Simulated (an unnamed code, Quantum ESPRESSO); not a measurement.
## HoIO (P4/nmm): modes at Γ and the response to a field

Aim: the zone-centre modes of HoIO (P4/nmm).

Calculated with Quantum ESPRESSO 7.5; DFT PBEsol, scalar-relativistic, plane waves, PseudoDojo norm-conserving, 4f in core pseudopotentials.

### 1. The starting structure

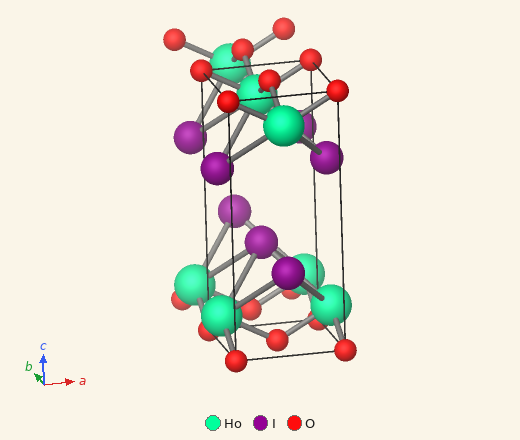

The starting structure, seen slightly off an axis (holmium green, iodine purple, oxygen red). 1×2×1 cells are drawn. Some periodic images of atoms are drawn too.

### 2. A probe with smearing

A cheap run with smearing and empty bands tells whether the crystal has a gap, which decides between fixed occupations and smearing later on.

File probe.in:

```
&control
   calculation = 'scf'
   prefix = 'x'
   outdir = './tmp'
   pseudo_dir = './pseudo'
   tprnfor = .true.
   tstress = .true.
   verbosity = 'high'
/
&system
   ibrav = 6
   celldm(1) = 7.38350088
   celldm(3) = 2.40727749
   nat = 6
   ntyp = 3
   ecutwfc = 72.0
   input_dft = 'pbesol'
   occupations = 'smearing'
   smearing = 'gaussian'
   degauss = 0.01
/
&electrons
   conv_thr = 1.0d-07
   mixing_beta = 0.7
   electron_maxstep = 100
/
ATOMIC_SPECIES
 Ho    164.9303  Ho.upf
 I     126.9045  I.upf
 O      15.9990  O.upf
ATOMIC_POSITIONS crystal
 Ho     0.500000000   0.000000000   0.885641100
 Ho     0.000000000   0.500000000   0.114358900
 I      0.500000000   0.000000000   0.317511110
 I      0.000000000   0.500000000   0.682488890
 O      0.500000000   0.500000000   0.000000000
 O      0.000000000   0.000000000   0.000000000
K_POINTS automatic
 6 6 2 0 0 0
```

Command:

```sh
> OMP_NUM_THREADS=1 mpirun -n 8 pw.x -nk 8 -in probe.in > probe.out
```

Log:

```text
[banners, grids, parts of the stress and lines that vanish by symmetry left out]
Program PWSCF v.7.5
     IMPORTANT: XC functional enforced from input :
     Exchange-correlation= PBESOL
                           (   1   4  10   8   0   0   0)
[...]
kinetic-energy cutoff     =      72.0000  Ry
     charge density cutoff     =     288.0000  Ry
     scf convergence threshold =      1.0E-07
[...]
Exchange-correlation= PBESOL
                           (   1   4  10   8   0   0   0)
[...]
16 Sym. Ops., with inversion, found ( 8 have fractional translation)
[...]
(     0          1          0      )
                  (     0          0          1      )
[...]
(  0.0000000  1.0000000  0.0000000 )
                  (  0.0000000  0.0000000  1.0000000 )
[...]
(     0         -1          0      )
[...]
number of k points=    20  Gaussian smearing, width (Ry)=  0.0100
[...]
End of self-consistent calculation
[...]
the Fermi energy is     8.6291 ev
!    total energy              =    -294.85611519 Ry
[...]
convergence has been achieved in  12 iterations
[...]
atom    1 type  1   force =     0.00000000    0.00000000    0.01180655
     atom    2 type  1   force =     0.00000000    0.00000000   -0.01180655
     atom    3 type  2   force =     0.00000000    0.00000000   -0.00591018
     atom    4 type  2   force =     0.00000000    0.00000000    0.00591018
     atom    5 type  3   force =     0.00000000    0.00000000    0.00000000
     atom    6 type  3   force =     0.00000000    0.00000000    0.00000000
[...]
Total force =     0.018672     Total SCF correction =     0.000112
[...]
total   stress  (Ry/bohr**3)                   (kbar)     P=      -28.37
[...]
XML data file, charge density, pseudopotentials, collected wavefunctions

   JOB DONE.
```

It took 17 s on 8 MPI ranks of Arm Neoverse V2, shared host.

Read from the output:

| Quantity | Value |
| --- | --- |
| volume per atom | 23.93 Å³ |
| pressure | -2.837 GPa |
| gap on the k-mesh | 3.378 eV |

A gap of 3.4 eV opens on this mesh, so the crystal is taken as an insulator; the start stands at -2.8 GPa.

### 3. Relaxation

Frequencies change by per cents with a per cent of volume, so the structure is first brought to rest at this level of theory.

relax.in, as its differences from probe.in of step 2:

```diff
@@ -1,3 +1,3 @@
 &control
-   calculation = 'scf'
+   calculation = 'vc-relax'
    prefix = 'x'
@@ -7,3 +7,5 @@
    tstress = .true.
-   verbosity = 'high'
+   forc_conv_thr = 2.0d-05
+   etot_conv_thr = 1.0d-07
+   nstep = 40
 /
@@ -17,10 +19,14 @@
    input_dft = 'pbesol'
-   occupations = 'smearing'
-   smearing = 'gaussian'
-   degauss = 0.01
+   occupations = 'fixed'
+   nbnd = 26
 /
 &electrons
-   conv_thr = 1.0d-07
+   conv_thr = 1.0d-11
    mixing_beta = 0.7
    electron_maxstep = 100
+/
+&ions
+/
+&cell
+   press_conv_thr = 0.1
 /
```

Command:

```sh
> OMP_NUM_THREADS=1 mpirun -n 8 pw.x -nk 8 -in relax.in > relax.out
```

Log:

```text
[banners, grids, parts of the stress and lines that vanish by symmetry left out]
[banner, memory and clock lines left out]
Program PWSCF v.7.5

[...]
Exchange-correlation= PBESOL
                           (   1   4  10   8   0   0   0)
[...]
kinetic-energy cutoff     =      72.0000  Ry
     charge density cutoff     =     288.0000  Ry
     scf convergence threshold =      1.0E-11
[...]
energy convergence thresh.=      1.0E-07
     force convergence thresh. =      2.0E-05
     press convergence thresh. =      1.0E-01
     Exchange-correlation= PBESOL
                           (   1   4  10   8   0   0   0)
[...]
16 Sym. Ops., with inversion, found ( 8 have fractional translation)
[...]
number of k points=    20
[...]
End of self-consistent calculation
[...]
highest occupied, lowest unoccupied level (ev):     6.5044    9.8826
!    total energy              =    -294.85611520 Ry
[...]
convergence has been achieved in  16 iterations
[...]
atom    1 type  1   force =     0.00000000    0.00000000    0.01177787
     atom    2 type  1   force =     0.00000000    0.00000000   -0.01177787
     atom    3 type  2   force =     0.00000000    0.00000000   -0.00591919
     atom    4 type  2   force =     0.00000000    0.00000000    0.00591919
     atom    5 type  3   force =     0.00000000    0.00000000    0.00000000
     atom    6 type  3   force =     0.00000000    0.00000000    0.00000000
     Total force =     0.018642     Total SCF correction =     0.000002
[...]
total   stress  (Ry/bohr**3)                   (kbar)     P=      -28.35
[...]
number of bfgs steps    =   0
[...]
CELL_PARAMETERS (alat=  7.38350088)
[...]
ATOMIC_POSITIONS (crystal)
Ho               0.5000000000        0.0000000000        0.8863037409
Ho               0.0000000000        0.5000000000        0.1136962591
I                0.5000000000        0.0000000000        0.3171780872
I                0.0000000000        0.5000000000        0.6828219128
[...]
New effective cutoffs (rho, wfc):  291.15   72.79
[...]
End of self-consistent calculation
[...]
highest occupied, lowest unoccupied level (ev):     6.6998   10.0509
!    total energy              =    -294.85846906 Ry
[...]
convergence has been achieved in  10 iterations
[...]
atom    1 type  1   force =     0.00000000    0.00000000    0.00113327
     atom    2 type  1   force =     0.00000000    0.00000000   -0.00113327
     atom    3 type  2   force =     0.00000000    0.00000000   -0.00399950
     atom    4 type  2   force =     0.00000000    0.00000000    0.00399950
     atom    5 type  3   force =     0.00000000    0.00000000    0.00000000
     atom    6 type  3   force =     0.00000000    0.00000000    0.00000000
     Total force =     0.005879     Total SCF correction =     0.000002
[...]
total   stress  (Ry/bohr**3)                   (kbar)     P=      -15.17
[...]
number of bfgs steps    =   1
[...]
CELL_PARAMETERS (alat=  7.38350088)
[...]
ATOMIC_POSITIONS (crystal)
[...]
New effective cutoffs (rho, wfc):  294.79   73.70
[...]
End of self-consistent calculation
[...]
highest occupied, lowest unoccupied level (ev):     6.9124   10.2487
!    total energy              =    -294.85937639 Ry
[...]
convergence has been achieved in  10 iterations
[...]
total   stress  (Ry/bohr**3)                   (kbar)     P=       -0.12
[...]
number of bfgs steps    =  14
[...]
highest occupied, lowest unoccupied level (ev):     7.0982   10.4474
!    total energy              =    -294.85965739 Ry
[...]
convergence has been achieved in   9 iterations
[...]
Total force =     0.000829     Total SCF correction =     0.000001
[...]
total   stress  (Ry/bohr**3)                   (kbar)     P=       -0.09
[...]
number of bfgs steps    =  15
[...]
highest occupied, lowest unoccupied level (ev):     7.1076   10.4587
!    total energy              =    -294.85966564 Ry
[...]
convergence has been achieved in   9 iterations
[...]
Total force =     0.000394     Total SCF correction =     0.000004
[...]
total   stress  (Ry/bohr**3)                   (kbar)     P=       -0.02
[...]
number of bfgs steps    =  16
[...]
New effective cutoffs (rho, wfc):  299.12   74.80
[...]
highest occupied, lowest unoccupied level (ev):     7.1053   10.4584
!    total energy              =    -294.85966677 Ry
[...]
convergence has been achieved in   8 iterations
[...]
atom    5 type  3   force =     0.00000000    0.00000000    0.00000000
     atom    6 type  3   force =     0.00000000    0.00000000    0.00000000
     Total force =     0.000094     Total SCF correction =     0.000004
[...]
total   stress  (Ry/bohr**3)                   (kbar)     P=       -0.00
[...]
number of bfgs steps    =  17
[...]
CELL_PARAMETERS (alat=  7.38350088)
[...]
ATOMIC_POSITIONS (crystal)
[...]
New effective cutoffs (rho, wfc):  299.04   74.78
[...]
End of self-consistent calculation
[...]
highest occupied, lowest unoccupied level (ev):     7.1030   10.4566
!    total energy              =    -294.85966683 Ry
[...]
convergence has been achieved in   7 iterations
[...]
atom    1 type  1   force =     0.00000000    0.00000000   -0.00001483
     atom    2 type  1   force =     0.00000000    0.00000000    0.00001483
     atom    3 type  2   force =     0.00000000    0.00000000   -0.00000955
     atom    4 type  2   force =     0.00000000    0.00000000    0.00000955
[...]
Total force =     0.000025     Total SCF correction =     0.000001
[...]
total   stress  (Ry/bohr**3)                   (kbar)     P=        0.00
[...]
bfgs converged in  19 scf cycles and  18 bfgs steps
[...]
End of BFGS Geometry Optimization
     Final enthalpy           =    -294.8596668273 Ry
     File ./tmp/x.bfgs deleted, as requested
[...]
CELL_PARAMETERS (alat=  7.38350088)
[...]
ATOMIC_POSITIONS (crystal)
[...]
O                0.5000000000        0.5000000000        0.0000000000
O                0.0000000000        0.0000000000        0.0000000000
[...]
Final scf calculation at the relaxed structure.
[...]
kinetic-energy cutoff     =      72.0000  Ry
     charge density cutoff     =     288.0000  Ry
     scf convergence threshold =      2.7E-13
[...]
press convergence thresh. =      1.0E-01
     Exchange-correlation= PBESOL
                           (   1   4  10   8   0   0   0)
[...]
16 Sym. Ops., with inversion, found ( 8 have fractional translation)
[...]
number of k points=    20
[...]
End of self-consistent calculation
[...]
highest occupied, lowest unoccupied level (ev):     7.1030   10.4567
!    total energy              =    -294.85906567 Ry
[...]
convergence has been achieved in  21 iterations
[...]
atom    5 type  3   force =     0.00000000    0.00000000    0.00000000
     atom    6 type  3   force =     0.00000000    0.00000000    0.00000000
     Total force =     0.000037     Total SCF correction =     0.000000
[...]
total   stress  (Ry/bohr**3)                   (kbar)     P=       -1.00
[...]
XML data file, charge density, pseudopotentials, collected wavefunctions
```

Wall time 4.2 min (8 MPI ranks).

Step by step:

| step | energy less that of the first step (eV) | largest force (eV/Å) | pressure (GPa) | volume (Å³) |
| --- | --- | --- | --- | --- |
| 1 | 0.0000 | 0.3028 | -2.83 | 143.59 |
| 2 | -0.0320 | 0.1028 | -1.52 | 141.52 |
| 3 | -0.0444 | 0.1914 | -0.07 | 139.24 |
| 4 | -0.0457 | 0.1410 | -0.02 | 139.00 |
| 5 | -0.0468 | 0.0557 | -0.02 | 138.77 |
| 6 | -0.0470 | 0.0294 | -0.02 | 138.61 |
| 7 | -0.0471 | 0.0291 | -0.02 | 138.57 |
| 8 | -0.0471 | 0.0278 | -0.02 | 138.53 |
| 9 | -0.0472 | 0.0253 | -0.02 | 138.48 |
| 10 | -0.0473 | 0.0214 | -0.02 | 138.40 |
| 11 | -0.0475 | 0.0157 | -0.02 | 138.29 |
| 12 | -0.0477 | 0.0077 | -0.02 | 138.11 |
| 13 | -0.0479 | 0.0054 | -0.02 | 137.83 |
| 14 | -0.0480 | 0.0155 | -0.01 | 137.48 |
| 15 | -0.0481 | 0.0170 | -0.01 | 137.35 |
| 16 | -0.0482 | 0.0151 | -0.01 | 137.23 |
| 17 | -0.0483 | 0.0070 | 0.00 | 137.09 |
| 18 | -0.0483 | 0.0014 | 0.00 | 137.09 |
| 19 | -0.0483 | 0.0004 | 0.00 | 137.11 |
| 20 | -0.0401 | 0.0005 | -0.10 | 137.11 |

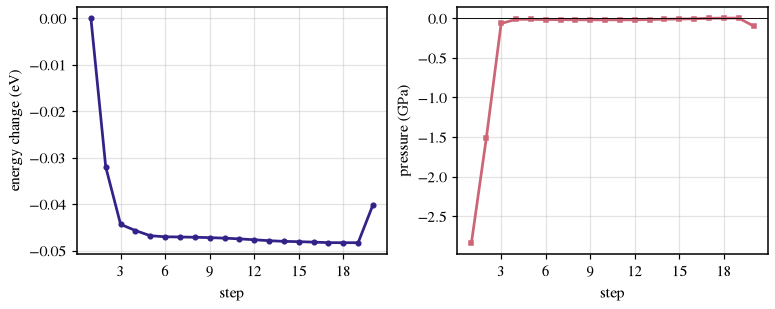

Energy and pressure along the relaxation.

| conventional cell, symmetrised | before | after | change |
| --- | --- | --- | --- |
| a (Å) | 3.907 | 3.854 | -1.4 % |
| b (Å) | 3.907 | 3.854 | -1.4 % |
| c (Å) | 9.406 | 9.229 | -1.9 % |
| volume (Å³/atom) | 23.93 | 22.85 | -4.5 % |

The atoms that moved most (Å, as changes of fractional coordinates times the final cell):

| atom | dx | dy | dz | length |
| --- | --- | --- | --- | --- |
| I4 | 0.000 | 0.000 | -0.026 | 0.026 |
| I3 | 0.000 | 0.000 | 0.026 | 0.026 |
| Ho2 | 0.000 | 0.000 | 0.017 | 0.017 |
| Ho1 | 0.000 | 0.000 | -0.017 | 0.017 |

The relaxed structure:

```
CELL_PARAMETERS angstrom
3.85437 0.00000 0.00000
0.00000 3.85437 0.00000
0.00000 0.00000 9.22901
ATOMIC_POSITIONS crystal
Ho 0.50000 0.00000 0.88380
Ho 0.00000 0.50000 0.11620
I 0.50000 0.00000 0.32033
I 0.00000 0.50000 0.67967
O 0.50000 0.50000 0.00000
O 0.00000 0.00000 0.00000
```

The last row of the table of steps is pw.x's closing run on a basis chosen anew for the final cell, so its energy can jump.

This step gave:

```yaml
volume_per_atom: 22.85 Å³
pressure: -0.09967 GPa
gap_on_the_k_mesh: 3.354 eV
```

The volume changes by -4.5 % from the cell with which this run began.

### 4. Ground state

The response is built on this ground state, so it is converged far tighter than an energy would need. With a gap, occupations are fixed, which also allows the response to an electric field.

File scf.in:

```
&control
   calculation = 'scf'
   prefix = 'x'
   outdir = './tmp'
   pseudo_dir = './pseudo'
   tprnfor = .true.
   tstress = .true.
/
&system
   ibrav = 6
   celldm(1) = 7.28370015
   celldm(3) = 2.39442767
   nat = 6
   ntyp = 3
   ecutwfc = 72.0
   input_dft = 'pbesol'
   occupations = 'fixed'
   nbnd = 26
/
&electrons
   conv_thr = 1.0d-12
   mixing_beta = 0.7
   electron_maxstep = 100
/
ATOMIC_SPECIES
 Ho    164.9303  Ho.upf
 I     126.9045  I.upf
 O      15.9990  O.upf
ATOMIC_POSITIONS crystal
 Ho     0.500000000   0.000000000   0.883803683
 Ho     0.000000000   0.500000000   0.116196317
 I      0.500000000   0.000000000   0.320333648
 I      0.000000000   0.500000000   0.679666352
 O      0.500000000   0.500000000   0.000000000
 O      0.000000000   0.000000000   0.000000000
K_POINTS automatic
 6 6 2 0 0 0
```

Command:

```sh
> OMP_NUM_THREADS=1 mpirun -n 8 pw.x -nk 8 -in scf.in > scf.out
```

Log:

```text
[banners, grids, parts of the stress and lines that vanish by symmetry left out]
[banner, memory and clock lines left out]
Program PWSCF v.7.5

[...]
Exchange-correlation= PBESOL
                           (   1   4  10   8   0   0   0)
[...]
kinetic-energy cutoff     =      72.0000  Ry
     charge density cutoff     =     288.0000  Ry
     scf convergence threshold =      1.0E-12
[...]
Exchange-correlation= PBESOL
                           (   1   4  10   8   0   0   0)
[...]
16 Sym. Ops., with inversion, found ( 8 have fractional translation)
[...]
number of k points=    20
[...]
End of self-consistent calculation
[...]
highest occupied, lowest unoccupied level (ev):     7.1030   10.4567
!    total energy              =    -294.85906567 Ry
[...]
convergence has been achieved in  16 iterations
[...]
atom    1 type  1   force =     0.00000000    0.00000000   -0.00002084
     atom    2 type  1   force =     0.00000000    0.00000000    0.00002084
     atom    3 type  2   force =     0.00000000    0.00000000   -0.00001613
     atom    4 type  2   force =     0.00000000    0.00000000    0.00001613
     atom    5 type  3   force =     0.00000000    0.00000000    0.00000000
     atom    6 type  3   force =     0.00000000    0.00000000    0.00000000
     Total force =     0.000037     Total SCF correction =     0.000002
[...]
total   stress  (Ry/bohr**3)                   (kbar)     P=       -1.00
[...]
XML data file, charge density, pseudopotentials, collected wavefunctions
```

Run time: 20 s. Hardware: 8 MPI ranks; 2.6 min of CPU time.

The cell stands at -0.100 GPa, close enough for phonons.

[end of part 1 of 4]

[Host names and launcher messages were left out of these logs when they were recorded.]

[Logs are printed without paths, hosts, clocks, repeated set-up lines and the standing remarks that a program may print on its own settings, such as how far it seeks lower states.]

[Hosts, paths, dates, database ids (printed as entryN), source tags and the programs' standing remarks are cut or masked in the printed files.]
